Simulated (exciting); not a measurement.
# The B K absorption edge of MgB₂C₂ from the Bethe–Salpeter equation

MgB₂C₂ (space group Pnnm, No. 58); a = 4.615 Å, b = 7.179 Å and c = 2.765 Å. The absorbing B atom has three C at 1.57 to 1.59 Å as nearest neighbours. The all-electron program exciting solved the Bethe–Salpeter equation for the B K edge on LDA bands, with 32 empty bands on 3 × 2 × 6 k-points and a Lorentzian half width of 0.45 eV. The curves differ in how much of the interaction between the excited electron and the core hole they keep.

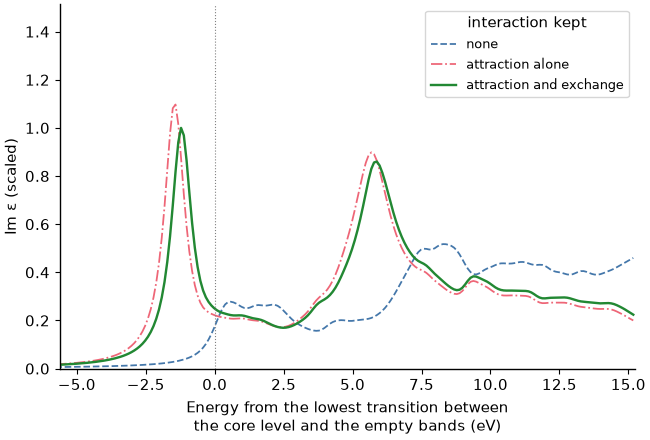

In the range drawn the curve without any interaction is highest at 7.6 and 8.3 eV, the one with the full interaction at −1.2 eV. Of the absorption drawn, the part below 3 eV rises from 17 to 29 %: the attraction between the electron and the hole moves weight down. The maximum at −1.2 eV lies under the onset: there the electron is bound to the core hole. On 36 k-points such energies aren't converged. Small wiggles at higher energy come partly from the coarse mesh. Absolute edge energies aren't given, since Kohn–Sham levels miss them by far. The run says nothing on whether this crystal structure is the stable one.

Values given without a source come from calculations.

Measured cost of this study's runs, whether or not they are used above (exciting, LDA, LAPW, MgB2C2, 10 atoms), on shared hosts:

| run | k-mesh | empty bands | hardware | runs | wall time |
| --- | --- | --- | --- | --- | --- |
| SCF | 4×2×6 | – | 4 MPI ranks of Arm Neoverse V2 | 2 | 3.4 to 3.8 min each |
| core-level BSE | 3×2×6 | 32 | 4 MPI ranks of Arm Neoverse V2 | 1 | 15 min |
| independent-particle core spectrum, from stored matrix elements | 3×2×6 | 32 | 4 threads of Arm Neoverse V2 | 1 | 1.5 s |
| core-level BSE without exchange, from stored matrix elements | 3×2×6 | 32 | 4 threads of Arm Neoverse V2 | 1 | 7.5 s |

Each time is that of one step. Some steps read the files of earlier runs, which need not all be listed here.
